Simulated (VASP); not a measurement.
# Gap of ZrSe2, level by level, part 5 of 6

Which functional reproduces the measured band gap of ZrSe2, and what does it cost? LASPH is on for some levels and off for others; the table marks which. The start is a computed cell from the Materials Project.

VASP 6.6.1, plane waves and PAW; the level of theory is named at each step.

Still holding for the runs below: Spin-orbit coupling is off here; it would split degenerate levels.

So far, least gap on mesh and path (eV): step 2 (bands, level LDA, k 4×4×2) 0.289; step 3 (bands, level PBEsol, k 4×4×2) 0.330; step 4 (bands, level PBE, k 4×4×2) 0.391; step 5 (bands, level TB-mBJ, k 4×4×2) 0.906; step 7 (bands, level HSE06, k 4×4×2) 1.14.

## 9. Bands with PBE-EpsX, k 4×4×2

This step: PBE-EpsX, exact-exchange share 1/14.656; plane waves and PAW (Zr_sv, Se) (VASP 6.6.1).

Here the share of exact exchange is set to the inverse of the computed dielectric constant, since screening weakens exchange.

Input file INCAR:

```
SYSTEM = ZrSe2
PREC = Accurate
ENCUT = 400
EDIFF = 1E-06
NELM = 100
ISMEAR = 0
SIGMA = 0.02
LREAL = .FALSE.
ALGO = Normal
LHFCALC = .TRUE.
AEXX = 0.068
GGA = PE
LASPH = .TRUE.
NBANDS = 18
PRECFOCK = Fast
HFRCUT = -1
LORBIT = 11
LWAVE = .FALSE.
LCHARG = .FALSE.
KPAR = 4
```

Input file POSCAR:

```
ZrSe2
1.0
    3.8111525102      0.0000000000      0.0000000000
   -1.9055762551      3.3005548915      0.0000000000
    0.0000000000      0.0000000000      6.3999068900
Zr Se
1 2
Direct
    0.0000000000      0.0000000000      0.0000000000
    0.6666666700      0.3333333300      0.7558824100
    0.3333333300      0.6666666700      0.2441175900
```

Input file KPOINTS:

```
Automatic mesh
0
Gamma
4 4 2
0 0 0
```

Input file KPOINTS_OPT:

```
Line mode
6
Line-mode
Reciprocal
  0.00000000   0.00000000   0.00000000 GAMMA
  0.50000000   0.00000000   0.00000000 M

  0.50000000   0.00000000   0.00000000 M
  0.33333333   0.33333333   0.00000000 K

  0.33333333   0.33333333   0.00000000 K
  0.00000000   0.00000000   0.00000000 GAMMA

  0.00000000   0.00000000   0.00000000 GAMMA
  0.00000000   0.00000000   0.50000000 A

  0.00000000   0.00000000   0.50000000 A
  0.50000000   0.00000000   0.50000000 L

  0.50000000   0.00000000   0.50000000 L
  0.33333333   0.33333333   0.50000000 H

  0.33333333   0.33333333   0.50000000 H
  0.00000000   0.00000000   0.50000000 A

  0.50000000   0.00000000   0.50000000 L
  0.50000000   0.00000000   0.00000000 M

  0.33333333   0.33333333   0.00000000 K
  0.33333333   0.33333333   0.50000000 H
```

The projector-augmented-wave data sets are Zr_sv and Se (PBE family, release 64).

Run with:

```console
$ mpirun -np 4 vasp_std
```

Numbers of over 12 decimals in the logs are rounded to 6 here.

The program printed:

```text
[banner, memory and clock lines left out]
running    4 mpi-ranks, on    1 nodes
[...]
LDA part: xc-table for (Slater+PW92), standard interpolation
 found WAVECAR, reading the header
 POSCAR, INCAR and KPOINTS ok, starting setup
[...]
HFRCUT set to (new)   8.504056
 reading WAVECAR
 the WAVECAR file was read successfully
 initial charge from wavefunction
 entering main loop
       N       E                     dE             d eps       ncg     rms          rms(c)
DAV:   1    -0.210509579727E+02   -0.21051E+02   -0.10539E-01   306   0.172E+00    0.824E-01
DAV:   2    -0.210461624991E+02    0.47955E-02   -0.15967E-02   314   0.816E-01    0.436E-01
DAV:   3    -0.210464062958E+02   -0.24380E-03   -0.13847E-03   388   0.205E-01    0.246E-01
DAV:   4    -0.210463228876E+02    0.83408E-04   -0.24468E-04   338   0.825E-02    0.135E-01
DAV:   5    -0.210463192292E+02    0.36584E-05   -0.42417E-05   344   0.331E-02    0.736E-02
DAV:   6    -0.210463180220E+02    0.12071E-05   -0.42950E-06   342   0.134E-02    0.425E-02
DAV:   7    -0.210463186813E+02   -0.65928E-06   -0.88296E-07   166   0.718E-03
   1 F= -.21046319E+02 E0= -.21046319E+02  d E =-.186176E-59
 Start KPOINTS_OPT (optional k-point list driver)
k-point batch [1-8\54]
       N       E                     dE             ncg
DAV:   1    -0.717996915193E+03   -0.42073E+04      288
DAV:   2    -0.200630482417E+04   -0.12883E+04      378
DAV:   3    -0.209335005395E+04   -0.87045E+02      502
DAV:   4    -0.209522267157E+04   -0.18726E+01      348
DAV:   5    -0.209527498553E+04   -0.52314E-01      456
DAV:   6    -0.209527594309E+04   -0.95756E-03      408
DAV:   7    -0.209527595687E+04   -0.13778E-04      488
DAV:   8    -0.209527595710E+04   -0.23127E-06      344
[...]
k-point batch [49-54\54]
       N       E                     dE             ncg
DAV:   1     0.749927621628E+03   -0.52637E+04      224
DAV:   2    -0.155487512937E+03   -0.90542E+03      284
DAV:   3    -0.203636735048E+03   -0.48149E+02      330
DAV:   4    -0.205073029217E+03   -0.14363E+01      280
DAV:   5    -0.205125232413E+03   -0.52203E-01      312
DAV:   6    -0.205126365910E+03   -0.11335E-02      304
DAV:   7    -0.205126383366E+03   -0.17456E-04      312
DAV:   8    -0.205126383583E+03   -0.21720E-06      192
```

It took 1.7 min on 4 MPI ranks of Intel Xeon 6975P-C (Granite Rapids), shared host; peak memory 0.77 GiB.

Parts of OUTCAR (step 9):

```text
 POSITION                                       TOTAL-FORCE (eV/Angst)
 -----------------------------------------------------------------------------------
      0.00000      0.00000      0.00000        -0.000000      0.000000      0.000000
      1.90558      1.10018      4.83758         0.000000      0.000000     -0.024971
     -0.00000      2.20037      1.56233        -0.000000     -0.000000      0.024971
 -----------------------------------------------------------------------------------
    total drift:                               -0.000000      0.000000     -0.000000

  FREE ENERGIE OF THE ION-ELECTRON SYSTEM (eV)
  ---------------------------------------------------
  free  energy   TOTEN  =       -21.0463186813 eV

  energy  without entropy=      -21.0463186813  energy(sigma->0) =      -21.04631868

[... 2 parts as in an earlier step ...]

[... 1 further part left out ...]
[key lines of the parts left out:]
E-fermi :   3.8315
```

The k-mesh is coarse for unscreened exact exchange, which converges slowly with it. The share of exact exchange rests on that dielectric constant; a constant that is too large makes it too small.

The electronic bands at the labelled points (eV, zero at the valence-band top; v1 is the highest filled band, c1 the lowest empty one):

| point | v4 | v3 | v2 | v1 | c1 | c2 | c3 | c4 |
| --- | --- | --- | --- | --- | --- | --- | --- | --- |
| Γ | -2.71 | -0.11 | 0.00 | 0.00 | 1.45 | 1.45 | 1.98 | 4.76 |
| M | -2.65 | -2.53 | -2.02 | -1.28 | 0.95 | 2.94 | 3.29 | 5.26 |
| K | -3.55 | -2.29 | -2.29 | -1.82 | 2.12 | 3.00 | 3.00 | 4.47 |
| Γ | -2.71 | -0.11 | 0.00 | 0.00 | 1.45 | 1.45 | 1.98 | 4.76 |
| A | -2.68 | -1.92 | -0.12 | -0.12 | 1.43 | 1.43 | 2.35 | 5.06 |
| L | -2.65 | -2.55 | -1.06 | -1.05 | 0.76 | 2.93 | 3.27 | 4.94 |
| H | -3.43 | -2.29 | -2.04 | -2.04 | 2.17 | 2.66 | 2.66 | 5.18 |
| A | -2.68 | -1.92 | -0.12 | -0.12 | 1.43 | 1.43 | 2.35 | 5.06 |
| jump to L | -2.65 | -2.55 | -1.06 | -1.05 | 0.76 | 2.93 | 3.27 | 4.94 |
| M | -2.65 | -2.53 | -2.02 | -1.28 | 0.95 | 2.94 | 3.29 | 5.26 |
| jump to K | -3.55 | -2.29 | -2.29 | -1.82 | 2.12 | 3.00 | 3.00 | 4.47 |
| H | -3.43 | -2.29 | -2.04 | -2.04 | 2.17 | 2.66 | 2.66 | 5.18 |

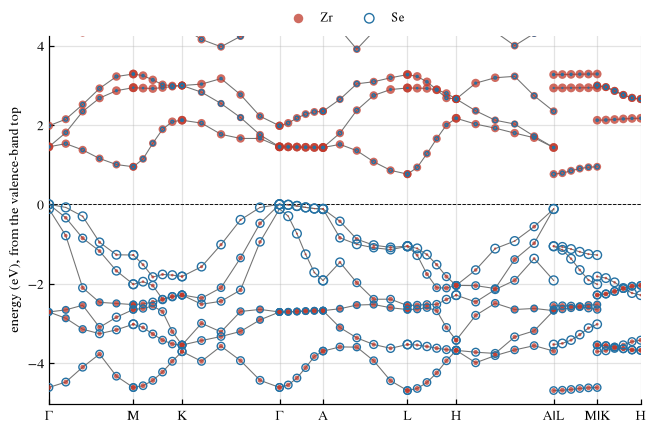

Electronic bands along the path; dots are coloured as in the legend, and their area grows with the weight.

The gap is 0.76 eV, indirect, from Γ to L. Against LDA that is +0.47 eV; this run took 7.9 times the core time, on fewer points of the path. The gap lies -0.44 eV from the measured 1.20 eV.

## 10. Bands with B3LYP, k 4×4×2

This step: B3LYP; plane waves and PAW (Zr_sv, Se) (VASP 6.6.1).

B3LYP, with a fifth of exact exchange, was fitted to molecules.

Edit INCAR of step 9 so:

```diff
@@ -10,4 +10,7 @@
 LHFCALC = .TRUE.
-AEXX = 0.068
-GGA = PE
+AEXX = 0.2
+GGA = B3
+AGGAX = 0.72
+AGGAC = 0.81
+ALDAC = 0.19
 LASPH = .TRUE.
```

POSCAR is that of step 9.

KPOINTS is that of step 9.

KPOINTS_OPT is that of step 9.

Run with:

```console
$ mpirun -np 4 vasp_std
```

The program printed:

```text
[banner, memory and clock lines left out]
running    4 mpi-ranks, on    1 nodes
[...]
[... a notice as in an earlier step ...]

 LDA part: xc-table for (Slater(with rela. corr.)+VWN3), standard interpolation
 found WAVECAR, reading the header
 POSCAR, INCAR and KPOINTS ok, starting setup
[...]
HFRCUT set to (new)   8.504056
 reading WAVECAR
 the WAVECAR file was read successfully
 initial charge from wavefunction
 entering main loop
       N       E                     dE             d eps       ncg     rms          rms(c)
DAV:   1    -0.225116833616E+02   -0.22512E+02   -0.10527E+00   312   0.666E+00    0.198E+00
DAV:   2    -0.224567750956E+02    0.54908E-01   -0.99100E-02   298   0.246E+00    0.122E+00
DAV:   3    -0.224570845621E+02   -0.30947E-03   -0.64221E-02   326   0.122E+00    0.793E-01
DAV:   4    -0.224589463926E+02   -0.18618E-02   -0.41086E-03   350   0.411E-01    0.500E-01
[...]
DAV:   8    -0.224583634692E+02   -0.96274E-06   -0.29958E-05   360   0.249E-02    0.571E-02
DAV:   9    -0.224583652738E+02   -0.18046E-05   -0.22515E-06   270   0.106E-02    0.321E-02
DAV:  10    -0.224583655505E+02   -0.27669E-06   -0.10250E-06   194   0.718E-03
   1 F= -.22458366E+02 E0= -.22458366E+02  d E =-.531735E-68
 Start KPOINTS_OPT (optional k-point list driver)
k-point batch [1-8\54]
       N       E                     dE             ncg
DAV:   1    -0.753084970318E+03   -0.42423E+04      288
DAV:   2    -0.214154507279E+04   -0.13885E+04      358
DAV:   3    -0.226108648946E+04   -0.11954E+03      524
DAV:   4    -0.226456465166E+04   -0.34782E+01      380
DAV:   5    -0.226466089368E+04   -0.96242E-01      454
DAV:   6    -0.226466371401E+04   -0.28203E-02      432
DAV:   7    -0.226466375486E+04   -0.40855E-04      456
DAV:   8    -0.226466375574E+04   -0.88096E-06      342
[...]
k-point batch [49-54\54]
       N       E                     dE             ncg
DAV:   1     0.718266289858E+03   -0.52953E+04      224
DAV:   2    -0.263150422832E+03   -0.98142E+03      252
DAV:   3    -0.330973247273E+03   -0.67823E+02      348
DAV:   4    -0.333126573010E+03   -0.21533E+01      288
DAV:   5    -0.333189086970E+03   -0.62514E-01      302
DAV:   6    -0.333191145452E+03   -0.20585E-02      320
DAV:   7    -0.333191182608E+03   -0.37156E-04      304
DAV:   8    -0.333191183326E+03   -0.71870E-06      256
```

The job ended after 1.9 min (4 MPI ranks; peak memory 0.8 GiB).

OUTCAR, selected parts (step 10):

```text
 POSITION                                       TOTAL-FORCE (eV/Angst)
 -----------------------------------------------------------------------------------
      0.00000      0.00000      0.00000         0.000000      0.000000      0.000000
      1.90558      1.10018      4.83758        -0.000000     -0.000000     -0.064226
     -0.00000      2.20037      1.56233         0.000000      0.000000      0.064226
 -----------------------------------------------------------------------------------
    total drift:                               -0.000000      0.000000      0.000000

  FREE ENERGIE OF THE ION-ELECTRON SYSTEM (eV)
  ---------------------------------------------------
  free  energy   TOTEN  =       -22.4583655505 eV

  energy  without entropy=      -22.4583655505  energy(sigma->0) =      -22.45836555

[... 2 parts as in an earlier step ...]

[... 1 further part left out ...]
[key lines of the parts left out:]
E-fermi :   3.5892
```

Electronic bands along the path, in eV, zero at the valence-band top; v1 is the highest filled band, c1 the lowest empty one:

| point | v4 | v3 | v2 | v1 | c1 | c2 | c3 | c4 |
| --- | --- | --- | --- | --- | --- | --- | --- | --- |
| Γ | -2.89 | -0.11 | 0.00 | 0.00 | 2.25 | 2.25 | 2.84 | 5.55 |
| M | -2.76 | -2.70 | -2.09 | -1.34 | 1.74 | 3.79 | 4.17 | 6.12 |
| K | -3.68 | -2.37 | -2.37 | -1.91 | 2.97 | 3.85 | 3.85 | 5.28 |
| Γ | -2.89 | -0.11 | 0.00 | 0.00 | 2.25 | 2.25 | 2.84 | 5.55 |
| A | -2.85 | -1.99 | -0.12 | -0.12 | 2.23 | 2.23 | 3.22 | 5.88 |
| L | -2.83 | -2.68 | -1.11 | -1.09 | 1.56 | 3.77 | 4.16 | 5.76 |
| H | -3.58 | -2.40 | -2.16 | -2.16 | 3.02 | 3.52 | 3.52 | 6.00 |
| A | -2.85 | -1.99 | -0.12 | -0.12 | 2.23 | 2.23 | 3.22 | 5.88 |
| jump to L | -2.83 | -2.68 | -1.11 | -1.09 | 1.56 | 3.77 | 4.16 | 5.76 |
| M | -2.76 | -2.70 | -2.09 | -1.34 | 1.74 | 3.79 | 4.17 | 6.12 |
| jump to K | -3.68 | -2.37 | -2.37 | -1.91 | 2.97 | 3.85 | 3.85 | 5.28 |
| H | -3.58 | -2.40 | -2.16 | -2.16 | 3.02 | 3.52 | 3.52 | 6.00 |

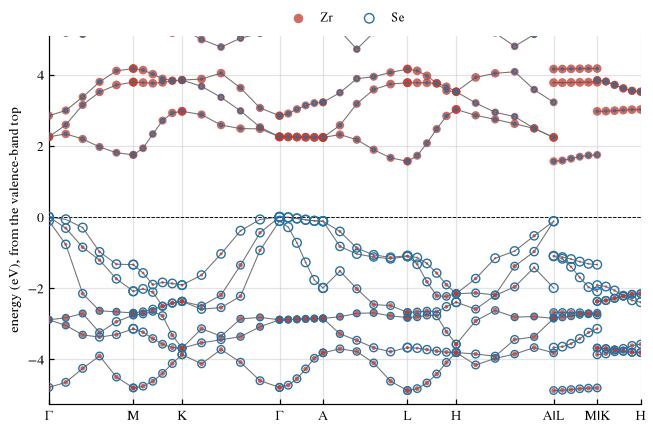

Electronic bands along the path; dots are coloured as in the legend, and their area grows with the weight.

The gap is 1.56 eV, indirect, from Γ to L. Against LDA that is +1.27 eV; this run took 9.1 times the core time, on fewer points of the path. The gap lies +0.36 eV from the measured 1.20 eV.

## 11. Bands with HSE03, k 4×4×2

This step: HSE03; plane waves and PAW (Zr_sv, Se) (VASP 6.6.1).

HSE03, as typed here, screens exact exchange more strongly than HSE06 (HFSCREEN 0.3 against 0.2).

Edit INCAR of step 10 so:

```diff
@@ -10,7 +10,5 @@
 LHFCALC = .TRUE.
-AEXX = 0.2
-GGA = B3
-AGGAX = 0.72
-AGGAC = 0.81
-ALDAC = 0.19
+AEXX = 0.25
+GGA = PE
+HFSCREEN = 0.3
 LASPH = .TRUE.
@@ -18,3 +16,2 @@
 PRECFOCK = Fast
-HFRCUT = -1
 LORBIT = 11
```

POSCAR is that of step 10.

KPOINTS is that of step 10.

KPOINTS_OPT is that of step 10.

Run with:

```console
$ mpirun -np 4 vasp_std
```

The program printed:

```text
[... set-up lines as in an earlier step ...]
 entering main loop
       N       E                     dE             d eps       ncg     rms          rms(c)
DAV:   1    -0.225799621050E+02   -0.22580E+02   -0.10152E+00   304   0.597E+00    0.287E+00
DAV:   2    -0.225422267127E+02    0.37735E-01   -0.93059E-02   306   0.220E+00    0.172E+00
DAV:   3    -0.225434327594E+02   -0.12060E-02   -0.29278E-02   348   0.910E-01    0.104E+00
DAV:   4    -0.225427614874E+02    0.67127E-03   -0.23766E-03   368   0.320E-01    0.571E-01
DAV:   5    -0.225424633186E+02    0.29817E-03   -0.13937E-03   310   0.184E-01    0.288E-01
DAV:   6    -0.225424524091E+02    0.10909E-04   -0.17479E-04   336   0.725E-02    0.150E-01
DAV:   7    -0.225424313864E+02    0.21023E-04   -0.32101E-05   324   0.347E-02    0.841E-02
DAV:   8    -0.225424296403E+02    0.17461E-05   -0.75767E-06   356   0.184E-02    0.443E-02
DAV:   9    -0.225424291800E+02    0.46036E-06   -0.12560E-06   192   0.942E-03
   1 F= -.22542429E+02 E0= -.22542429E+02  d E =-.159404E-57
 Start KPOINTS_OPT (optional k-point list driver)
k-point batch [1-8\54]
       N       E                     dE             ncg
DAV:   1    -0.763022478328E+03   -0.42523E+04      288
DAV:   2    -0.213809857976E+04   -0.13751E+04      368
DAV:   3    -0.226140754964E+04   -0.12331E+03      500
DAV:   4    -0.226554010122E+04   -0.41326E+01      382
DAV:   5    -0.226567154842E+04   -0.13145E+00      448
DAV:   6    -0.226567599135E+04   -0.44429E-02      446
DAV:   7    -0.226567609423E+04   -0.10289E-03      458
DAV:   8    -0.226567609675E+04   -0.25192E-05      312
DAV:   9    -0.226567609683E+04   -0.74423E-07      320
[...]
k-point batch [49-54\54]
       N       E                     dE             ncg
DAV:   1     0.715789567472E+03   -0.52978E+04      224
DAV:   2    -0.260090185319E+03   -0.97588E+03      252
DAV:   3    -0.331968538583E+03   -0.71878E+02      348
DAV:   4    -0.334429412368E+03   -0.24609E+01      288
DAV:   5    -0.334501690224E+03   -0.72278E-01      310
DAV:   6    -0.334504182012E+03   -0.24918E-02      326
DAV:   7    -0.334504229383E+03   -0.47371E-04      310
DAV:   8    -0.334504230198E+03   -0.81495E-06      240
```

Elapsed: 2 min, on 4 MPI ranks; peak memory 1.2 GiB; 7.8 min of CPU time.

From OUTCAR (step 11):

```text
 POSITION                                       TOTAL-FORCE (eV/Angst)
 -----------------------------------------------------------------------------------
      0.00000      0.00000      0.00000        -0.000000      0.000000      0.000000
      1.90558      1.10018      4.83758        -0.000000     -0.000000      0.143066
     -0.00000      2.20037      1.56233         0.000000      0.000000     -0.143066
 -----------------------------------------------------------------------------------
    total drift:                                0.000001      0.000000      0.000000

  FREE ENERGIE OF THE ION-ELECTRON SYSTEM (eV)
  ---------------------------------------------------
  free  energy   TOTEN  =       -22.5424291800 eV

  energy  without entropy=      -22.5424291800  energy(sigma->0) =      -22.54242918

[... 2 parts as in an earlier step ...]

[... 1 further part left out ...]
[key lines of the parts left out:]
E-fermi :   3.6435
```

Electronic bands along the path, in eV, zero at the valence-band top; v1 is the highest filled band, c1 the lowest empty one:

| point | v4 | v3 | v2 | v1 | c1 | c2 | c3 | c4 |
| --- | --- | --- | --- | --- | --- | --- | --- | --- |
| Γ | -2.84 | -0.10 | 0.00 | 0.00 | 1.70 | 1.70 | 2.26 | 5.04 |
| M | -2.72 | -2.64 | -2.10 | -1.36 | 1.13 | 3.29 | 3.65 | 5.58 |
| K | -3.70 | -2.38 | -2.38 | -1.93 | 2.41 | 3.30 | 3.30 | 4.76 |
| Γ | -2.84 | -0.10 | 0.00 | 0.00 | 1.70 | 1.70 | 2.26 | 5.04 |
| A | -2.80 | -1.94 | -0.12 | -0.12 | 1.68 | 1.68 | 2.64 | 5.35 |
| L | -2.77 | -2.64 | -1.13 | -1.12 | 0.95 | 3.28 | 3.64 | 5.25 |
| H | -3.59 | -2.40 | -2.12 | -2.12 | 2.48 | 2.96 | 2.96 | 5.46 |
| A | -2.80 | -1.94 | -0.12 | -0.12 | 1.68 | 1.68 | 2.64 | 5.35 |
| jump to L | -2.77 | -2.64 | -1.13 | -1.12 | 0.95 | 3.28 | 3.64 | 5.25 |
| M | -2.72 | -2.64 | -2.10 | -1.36 | 1.13 | 3.29 | 3.65 | 5.58 |
| jump to K | -3.70 | -2.38 | -2.38 | -1.93 | 2.41 | 3.30 | 3.30 | 4.76 |
| H | -3.59 | -2.40 | -2.12 | -2.12 | 2.48 | 2.96 | 2.96 | 5.46 |

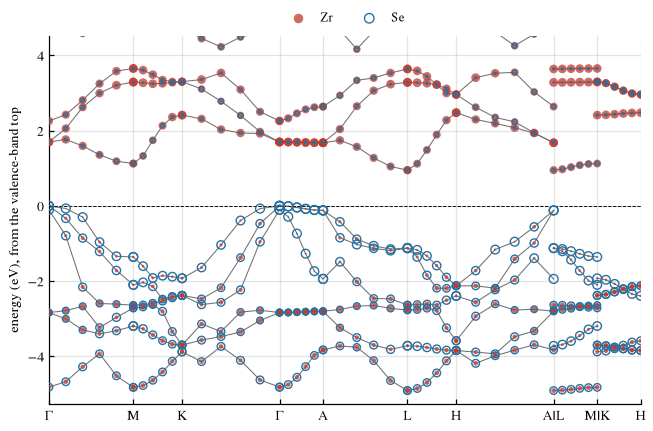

Electronic bands along the path; dots are coloured as in the legend, and their area grows with the weight.

The gap is 0.95 eV, indirect, from Γ to L. Against LDA that is +0.66 eV; this run took 9.3 times the core time, on fewer points of the path. The gap lies -0.25 eV from the measured 1.20 eV.

[end of part 5 of 6]

[Lines on the potential files, build, host, timing and source positions are cut from VASP's logs without a mark.]

[Logs are printed without paths, hosts, clocks, repeated set-up lines and the standing remarks that a program may print on its own settings, such as how far it seeks lower states.]

[Hosts, paths, dates, database ids (printed as entryN), source tags and the programs' standing remarks are cut or masked in the printed files.]

[A measured line is paired with the nearest computed mode of its activity, which favours agreement.]

[In band tables of VASP the shares of atoms and orbitals are scaled to a sum of 1 inside the atoms' spheres.]
